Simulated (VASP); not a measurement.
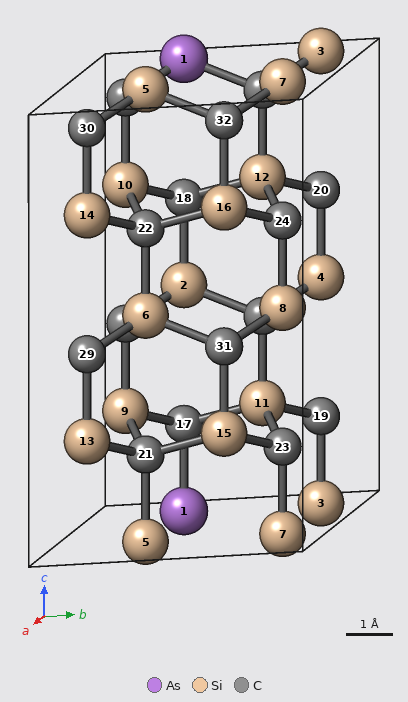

Figure 1. The structure (ball-and-stick view of the cell of the calculation, seen slightly off an axis; atoms are numbered from 1 in the order of the input). Near neighbours in the crystal (not all of them lie inside the picture): As has 4 C at 1.87 to 1.94 Å; Si has 4 C at 1.87 to 1.94 Å; C has 1 As at 1.87 to 1.94 Å and 3 Si at 1.87 to 1.94 Å; C has 4 Si at 1.87 to 1.94 Å.

**Run report: Si$_{15}$AsC$_{16}$ (charge +1), efg calculation (part 1 of 3)**

System: Si$_{15}$AsC$_{16}$ (defect cell, 32 atoms in the cell, total charge +1).
Method: Kohn-Sham DFT of a periodic cell, PBE, VASP PAW PBE potentials, recommended, no spin polarisation (VASP 6.6.1).

The structure derives from an entry of the Crystallography Open Database. It belongs to a series of runs on one base structure; here: As on a Si site, charge +1, host positions.

**OSZICAR**
```
N       E                     dE             d eps       ncg     rms          rms(c)
DAV:   1     0.406359032454E+03    0.40636E+03   -0.58797E+04  1376   0.135E+03
DAV:   2    -0.233363952132E+03   -0.63972E+03   -0.60464E+03  1744   0.239E+02
DAV:   3    -0.275049033558E+03   -0.41685E+02   -0.41296E+02  1688   0.589E+01
DAV:   4    -0.275936676274E+03   -0.88764E+00   -0.88465E+00  1680   0.943E+00
DAV:   5    -0.275960854298E+03   -0.24178E-01   -0.24151E-01  1688   0.149E+00    0.351E+01
RMM:   6    -0.246543852185E+03    0.29417E+02   -0.80562E+01  1439   0.211E+01    0.162E+01
RMM:   7    -0.247063322249E+03   -0.51947E+00   -0.35089E+01  1541   0.148E+01    0.757E+00
RMM:   8    -0.246669227968E+03    0.39409E+00   -0.50419E+00  1506   0.618E+00    0.255E+00
RMM:   9    -0.246546775057E+03    0.12245E+00   -0.32821E-01  1645   0.217E+00    0.764E-01
RMM:  10    -0.246534936217E+03    0.11839E-01   -0.16878E-01  1670   0.981E-01    0.307E-01
RMM:  11    -0.246537111064E+03   -0.21748E-02   -0.20910E-02  1624   0.427E-01    0.161E-01
RMM:  12    -0.246537295971E+03   -0.18491E-03   -0.80482E-03  1756   0.204E-01    0.477E-02
RMM:  13    -0.246537383956E+03   -0.87985E-04   -0.17547E-03  1681   0.110E-01    0.512E-02
RMM:  14    -0.246537393654E+03   -0.96974E-05   -0.22375E-04  1732   0.458E-02    0.315E-02
RMM:  15    -0.246537380131E+03    0.13523E-04   -0.82879E-05  1665   0.246E-02    0.111E-02
RMM:  16    -0.246537384833E+03   -0.47023E-05   -0.27278E-05  1678   0.143E-02    0.587E-03
RMM:  17    -0.246537383648E+03    0.11856E-05   -0.33280E-06  1713   0.520E-03    0.348E-03
RMM:  18    -0.246537383052E+03    0.59585E-06   -0.16066E-06  1683   0.320E-03    0.826E-04
RMM:  19    -0.246537383088E+03   -0.36442E-07   -0.23453E-07  1729   0.150E-03    0.955E-04
RMM:  20    -0.246537383016E+03    0.72474E-07   -0.15195E-07  1657   0.101E-03    0.634E-04
RMM:  21    -0.246537383042E+03   -0.26374E-07   -0.24334E-08  1152   0.476E-04    0.454E-04
RMM:  22    -0.246537383118E+03   -0.75783E-07   -0.15135E-08  1020   0.323E-04    0.131E-04
RMM:  23    -0.246537383084E+03    0.33720E-07   -0.22039E-09   976   0.130E-04    0.140E-04
RMM:  24    -0.246537383084E+03   -0.22919E-09   -0.34345E-10   550   0.655E-05
   1 F= -.24653738E+03 E0= -.24653738E+03  d E =-.513107E-12
```

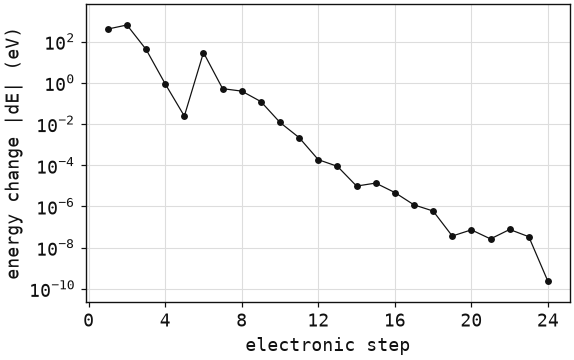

Figure 2. Convergence of the self-consistent field: energy change |dE| against the electronic step. It takes 24 electronic steps. The density is held fixed in the first few steps, and dE rises again when its update begins.

**Parts of OUTCAR**
```
EDIFF = 1E-8
   ENCUT = 520
   GGA = PE
   ISIF = 2
   ISMEAR = -1
   LASPH = True
   LREAL = Auto
   NELECT = 128.0
   NELM = 100
   PREC = Accurate

 ion  position               nearest neighbor table
   1  0.167  0.333  0.000-  28 1.87  30 1.87  26 1.87  17 1.94
   2  0.167  0.333  0.500-  27 1.87  29 1.87  25 1.87  18 1.94   4 3.08   8 3.08   4 3.08   8 3.08
                             6 3.08   6 3.08  12 3.09  11 3.09  14 3.09  13 3.09  10 3.09   9 3.09
   3  0.167  0.833  0.000-  26 1.87  32 1.87  28 1.87  19 1.94   5 3.08   5 3.08   7 3.08   7 3.08
                             9 3.09  10 3.09  15 3.09  16 3.09  11 3.09  12 3.09
   4  0.167  0.833  0.500-  25 1.87  31 1.87  27 1.87  20 1.94   2 3.08   6 3.08   2 3.08   6 3.08
                             8 3.08   8 3.08  10 3.09   9 3.09  16 3.09  15 3.09  12 3.09  11 3.09
   5  0.667  0.333  0.000-  32 1.87  26 1.87  30 1.87  21 1.94   3 3.08   7 3.08   7 3.08   3 3.08
                            15 3.09  16 3.09   9 3.09  10 3.09  13 3.09  14 3.09
   6  0.667  0.333  0.500-  31 1.87  25 1.87  29 1.87  22 1.94   4 3.08   8 3.08   8 3.08   4 3.08
                             2 3.08   2 3.08  16 3.09  15 3.09  10 3.09   9 3.09  14 3.09  13 3.09
   7  0.667  0.833  0.000-  30 1.87  28 1.87  32 1.87  23 1.94   5 3.08   5 3.08   3 3.08   3 3.08
                            13 3.09  14 3.09  11 3.09  12 3.09  15 3.09  16 3.09
   8  0.667  0.833  0.500-  29 1.87  27 1.87  31 1.87  24 1.94   2 3.08   6 3.08   6 3.08   2 3.08
                             4 3.08   4 3.08  14 3.09  13 3.09  12 3.09  11 3.09  16 3.09  15 3.09
   9  0.333  0.167  0.250-  19 1.87  21 1.87  17 1.87  25 1.94  11 3.08  15 3.08  11 3.08  15 3.08
                            13 3.08  13 3.08   3 3.09   4 3.09   5 3.09   6 3.09   2 3.09
  10  0.333  0.167  0.750-  20 1.87  22 1.87  18 1.87  26 1.94  12 3.08  16 3.08  12 3.08  16 3.08
                            14 3.08  14 3.08   3 3.09   4 3.09   5 3.09   6 3.09   2 3.09
  11  0.333  0.667  0.250-  17 1.87  23 1.87  19 1.87  27 1.94   9 3.08  13 3.08   9 3.08  13 3.08
                            15 3.08  15 3.08   2 3.09   7 3.09   8 3.09   3 3.09   4 3.09
  12  0.333  0.667  0.750-  18 1.87  24 1.87  20 1.87  28 1.94  10 3.08  14 3.08  10 3.08  14 3.08
                            16 3.08  16 3.08   2 3.09   7 3.09   8 3.09   3 3.09   4 3.09
  13  0.833  0.167  0.250-  23 1.87  17 1.87  21 1.87  29 1.94  11 3.08  15 3.08  15 3.08  11 3.08
                             9 3.08   9 3.08   7 3.09   8 3.09   2 3.09   5 3.09   6 3.09
  14  0.833  0.167  0.750-  24 1.87  18 1.87  22 1.87  30 1.94  12 3.08  16 3.08  16 3.08  12 3.08
                            10 3.08  10 3.08   7 3.09   8 3.09   2 3.09   5 3.09   6 3.09
  15  0.833  0.667  0.250-  21 1.87  19 1.87  23 1.87  31 1.94   9 3.08  13 3.08  13 3.08   9 3.08
                            11 3.08  11 3.08   5 3.09   6 3.09   3 3.09   4 3.09   7 3.09   8 3.09
  16  0.833  0.667  0.750-  22 1.87  20 1.87  24 1.87  32 1.94  10 3.08  14 3.08  14 3.08  10 3.08
                            12 3.08  12 3.08   5 3.09   6 3.09   3 3.09   4 3.09   7 3.09   8 3.09
  17  0.167  0.333  0.193-  11 1.87  13 1.87   9 1.87   1 1.94
  18  0.167  0.333  0.693-  12 1.87  14 1.87  10 1.87   2 1.94
  19  0.167  0.833  0.193-   9 1.87  15 1.87  11 1.87   3 1.94
  20  0.167  0.833  0.693-  10 1.87  16 1.87  12 1.87   4 1.94
  21  0.667  0.333  0.193-  15 1.87   9 1.87  13 1.87   5 1.94
  22  0.667  0.333  0.693-  16 1.87  10 1.87  14 1.87   6 1.94
  23  0.667  0.833  0.193-  13 1.87  11 1.87  15 1.87   7 1.94
  24  0.667  0.833  0.693-  14 1.87  12 1.87  16 1.87   8 1.94
  25  0.333  0.167  0.443-   4 1.87   6 1.87   2 1.87   9 1.94
  26  0.333  0.167  0.943-   3 1.87   5 1.87   1 1.87  10 1.94
  27  0.333  0.667  0.443-   2 1.87   8 1.87   4 1.87  11 1.94
  28  0.333  0.667  0.943-   1 1.87   7 1.87   3 1.87  12 1.94
  29  0.833  0.167  0.443-   8 1.87   2 1.87   6 1.87  13 1.94
  30  0.833  0.167  0.943-   7 1.87   1 1.87   5 1.87  14 1.94
  31  0.833  0.667  0.443-   6 1.87   4 1.87   8 1.87  15 1.94
  32  0.833  0.667  0.943-   5 1.87   3 1.87   7 1.87  16 1.94

  LATTYP: Found a hexagonal cell.
 ALAT       =     6.1520000000
 C/A-ratio  =     1.6410923277

  Lattice vectors:

 A1 = (   6.1520000000,   0.0000000000,   0.0000000000)
 A2 = (  -3.0760000000,   5.3277882840,   0.0000000000)
 A3 = (   0.0000000000,   0.0000000000,  10.0960000000)

Analysis of symmetry for initial positions (statically):
=====================================================================
 Subroutine PRICEL returns:
 Original cell was already a primitive cell.

 Routine SETGRP: Setting up the symmetry group for a
 hexagonal supercell.

 Subroutine GETGRP returns: Found  6 space group operations
 (whereof  2 operations were pure point group operations)
 out of a pool of 24 trial point group operations.

The static configuration has the point symmetry C_1h.
 The point group associated with its full space group is C_3v.

Analysis of symmetry for dynamics (positions and initial velocities):
=====================================================================
 Subroutine PRICEL returns:
 Original cell was already a primitive cell.

 Routine SETGRP: Setting up the symmetry group for a
 hexagonal supercell.

 Subroutine GETGRP returns: Found  6 space group operations
 (whereof  2 operations were pure point group operations)
 out of a pool of 24 trial point group operations.

The dynamic configuration has the point symmetry C_1h.
 The point group associated with its full space group is C_3v.

 Subroutine INISYM returns: Found  6 space group operations
 (whereof  2 operations are pure point group operations),
 and found     1 'primitive' translations

----------------------------------------------------------------------------------------

                                     Primitive cell

  volume of cell :     330.9121

  direct lattice vectors                    reciprocal lattice vectors
     6.152000000  0.000000000  0.000000000     0.162548765  0.093847573  0.000000000
    -3.076000000  5.327788284  0.000000000     0.000000000  0.187695146  0.000000000
     0.000000000  0.000000000 10.096000000     0.000000000  0.000000000  0.099049128

  length of vectors
     6.152000000  6.152000000 10.096000000     0.187695146  0.187695146  0.099049128

  position of ions in fractional coordinates (direct lattice)
     0.166666667  0.333333333  0.000000000
     0.166666667  0.333333333  0.500000000
     0.166666667  0.833333333  0.000000000
     0.166666667  0.833333333  0.500000000
     0.666666667  0.333333333  0.000000000
     0.666666667  0.333333333  0.500000000
     0.666666667  0.833333333  0.000000000
     0.666666667  0.833333333  0.500000000
     0.333333333  0.166666667  0.250000000
     0.333333333  0.166666667  0.750000000
     0.333333333  0.666666667  0.250000000
     0.333333333  0.666666667  0.750000000
     0.833333333  0.166666667  0.250000000
     0.833333333  0.166666667  0.750000000
     0.833333333  0.666666667  0.250000000
     0.833333333  0.666666667  0.750000000
     0.166666667  0.333333333  0.192500000
     0.166666667  0.333333333  0.692500000
     0.166666667  0.833333333  0.192500000
     0.166666667  0.833333333  0.692500000
     0.666666667  0.333333333  0.192500000
     0.666666667  0.333333333  0.692500000
     0.666666667  0.833333333  0.192500000
     0.666666667  0.833333333  0.692500000
     0.333333333  0.166666667  0.442500000
     0.333333333  0.166666667  0.942500000
     0.333333333  0.666666667  0.442500000
     0.333333333  0.666666667  0.942500000
     0.833333333  0.166666667  0.442500000
     0.833333333  0.166666667  0.942500000
     0.833333333  0.666666667  0.442500000
     0.833333333  0.666666667  0.942500000

  ion indices of the primitive-cell ions
   primitive index   ion index
                 1           1
                 2           2
                 3           3
                 4           4
                 5           5
                 6           6
                 7           7
                 8           8
                 9           9
                10          10
                11          11
                12          12
                13          13
                14          14
                15          15
                16          16
                17          17
                18          18
                19          19
                20          20
                21          21
                22          22
                23          23
                24          24
                25          25
                26          26
                27          27
                28          28
                29          29
                30          30
                31          31
                32          32

----------------------------------------------------------------------------------------

 KPOINTS: k-points

Automatic generation of k-mesh.
 Grid dimensions read from file:
 generate k-points for:    4    4    2

 Generating k-lattice:

  Cartesian coordinates                     Fractional coordinates (reciprocal lattice)
     0.040637191  0.023461893  0.000000000     0.250000000  0.000000000  0.000000000
     0.000000000  0.046923787  0.000000000     0.000000000  0.250000000  0.000000000
     0.000000000  0.000000000  0.049524564     0.000000000  0.000000000  0.500000000

  Length of vectors
     0.046923787  0.046923787  0.049524564

  Shift w.r.t. Gamma in fractional coordinates (k-lattice)
     0.000000000  0.000000000  0.000000000

 Subroutine IBZKPT returns following result:
 ===========================================

 Found      8 irreducible k-points:

 Following reciprocal coordinates:
            Coordinates               Weight
  0.000000  0.000000  0.000000      1.000000
  0.250000  0.000000  0.000000      6.000000
  0.500000  0.000000  0.000000      3.000000
  0.250000  0.250000  0.000000      6.000000
  0.000000  0.000000  0.500000      1.000000
  0.250000  0.000000  0.500000      6.000000
  0.500000  0.000000  0.500000      3.000000
  0.250000  0.250000  0.500000      6.000000
   k-points           NKPTS =      8   k-points in BZ     NKDIM =      8   number of bands    NBANDS=     86
   number of dos      NEDOS =    301   number of ions     NIONS =     32
   total plane-waves  NPLWV = 184320
   dimension x,y,z NGX =    48 NGY =   48 NGZ =   80
   dimension x,y,z NGXF=    96 NGYF=   96 NGZF=  160
   ions per type =               1  15  16
   NGX,Y,Z   is equivalent  to a cutoff of  12.97, 12.97, 13.17 a.u.
   NGXF,Y,Z  is equivalent  to a cutoff of  25.94, 25.94, 26.35 a.u.
 SYSTEM =  unknown system
   PREC   = accura    normal or accurate (medium, high low for compatibility)
   ISTART =      0    job   : 0-new  1-cont  2-samecut
   ICHARG =      2    charge: 1-file 2-atom 10-const
   ISPIN  =      1    spin polarized calculation?
   LNONCOLLINEAR =      F non collinear calculations
   LSORBIT =      F    spin-orbit coupling
   LASPH  =      T    aspherical Exc in radial PAW
   ENCUT  =  520.0 eV  38.22 Ry    6.18 a.u.  11.44 11.44 18.77*2*pi/ulx,y,z
   NELM   =    100;   NELMIN=  2; NELMDL= -5     # of ELM steps
   EDIFF  = 0.1E-07   stopping-criterion for ELM
   LREAL  =      T    real-space projection
   EDIFFG = 0.1E-06   stopping-criterion for IOM
   NSW    =      0    number of steps for IOM
   IBRION =     -1    ionic relax: 0-MD 1-quasi-New 2-CG
   NFREE  =      0    steps in history (QN), initial steepest desc. (CG)
   ISIF   =      2    stress and relaxation
   ISYM   =      2    0-nonsym 1-usesym 2-fastsym
   POTIM  = 0.5000    time-step for ionic-motion
   TEBEG  =    0.0;   TEEND  =   0.0 temperature during run
   PSTRESS=    0.0 pullay stress
   NELECT =     128.0000    total number of electrons
   NUPDOWN=      -1.0000    fix difference up-down
   EMIN   =  10.00;   EMAX   =-10.00  energy-range for DOS
   EFERMI =   0.00;   METHOD = LEGACY
   ISMEAR =    -1;   SIGMA  =   0.01  broadening in eV -4-tet -1-fermi 0-gaus
   EFERMI_NEDOS =   21; number of points for ismear=-14 and -15
   IALGO  =     68    algorithm
   IMIX   =      4    mixing-type and parameters
     AMIX     =   0.40;   BMIX     =  1.00
     AMIX_MAG =   1.60;   BMIX_MAG =  1.00
  volume/ion in A,a.u.               =      10.34        69.78
  Fermi-wavevector in a.u.,A,eV,Ry     =   1.192817  2.254098 19.358549  1.422813
  Thomas-Fermi vector in A             =   2.328847
   LORBIT       =      0    0 simple, 1 ext, 2 COOP (PROOUT), +10 PAW based schemes
   GGA     = PE    functional components
   LHFCALC =     F    Hartree Fock is set to
   AEXX    =    0.0000 exact exchange contribution
   IVDW    =     0    specifies the selected vdW correction
   LEPSILON=     F    determine dielectric tensor
   LRPA    =     F    only Hartree local field effects (RPA)
 non-spin polarized calculation
 RMM-DIIS sequential band-by-band and
  energy-cutoff  :      520.00
  volume of cell :      330.91
 maximum number of plane-waves:      8977
 NGX is ok and might be reduce to    48
   NGX = 23   NGY = 23   NGZ = 37

 number of electron     128.0000001 magnetization

 Free energy of the ion-electron system (eV)
  ---------------------------------------------------
  ext. energy  EPLUGINS =         0.00000000
  ---------------------------------------------------
  free energy    TOTEN  =      -246.53738308 eV

  energy without entropy =     -246.53738308  energy(sigma->0) =     -246.53738308

 E-fermi :   8.6428     XC(G=0): -11.3502     alpha+bet :-16.3726

 val. band max:        8.4013188792   @ k =   0.0000   0.0000   0.0000
 cond. band min:      10.1058156603   @ k =   0.0000   0.0000   0.0000
 fundamental gap:      1.7044967811
 Fermi energy:         8.6427708707

 k-point     1 :       0.0000    0.0000    0.0000
  band No.  band energies     occupation
      1      -8.1686      2.00000
      2      -6.4508      2.00000
      3      -6.1016      2.00000
      4      -4.7885      2.00000
      5      -4.3135      2.00000
      6      -4.3135      2.00000
      7      -3.8849      2.00000
      8      -3.3137      2.00000
      9      -3.3137      2.00000
     10      -3.2939      2.00000
     11      -3.1344      2.00000
     12      -2.9723      2.00000
     13      -2.9723      2.00000
     14      -2.5293      2.00000
     15      -2.4816      2.00000
     16      -2.4816      2.00000
     17      -1.4653      2.00000
     18      -0.3904      2.00000
     19      -0.2623      2.00000
     20      -0.2623      2.00000
     21      -0.0151      2.00000
     22      -0.0151      2.00000
     23       0.1171      2.00000
     24       0.4882      2.00000
     25       0.5075      2.00000
     26       0.5075      2.00000
     27       1.8184      2.00000
     28       1.8382      2.00000
     29       1.8382      2.00000
     30       2.5528      2.00000
     31       2.9337      2.00000
     32       2.9337      2.00000
     33       3.8814      2.00000
     34       3.9037      2.00000
     35       4.3340      2.00000
     36       4.3340      2.00000
     37       4.6740      2.00000
     38       4.9455      2.00000
     39       5.0919      2.00000
     40       5.0919      2.00000
     41       5.5604      2.00000
     42       5.5604      2.00000
     43       5.6531      2.00000
     44       5.7862      2.00000
```

Run time: the VASP run behind this (32 atoms in its input) took 8.4 min of wall time on one MPI rank of Intel Xeon Platinum 8488C (Sapphire Rapids). Command: `mpirun -np 1 vasp_std > vasp.out`. The machine was shared, so the time is rough.
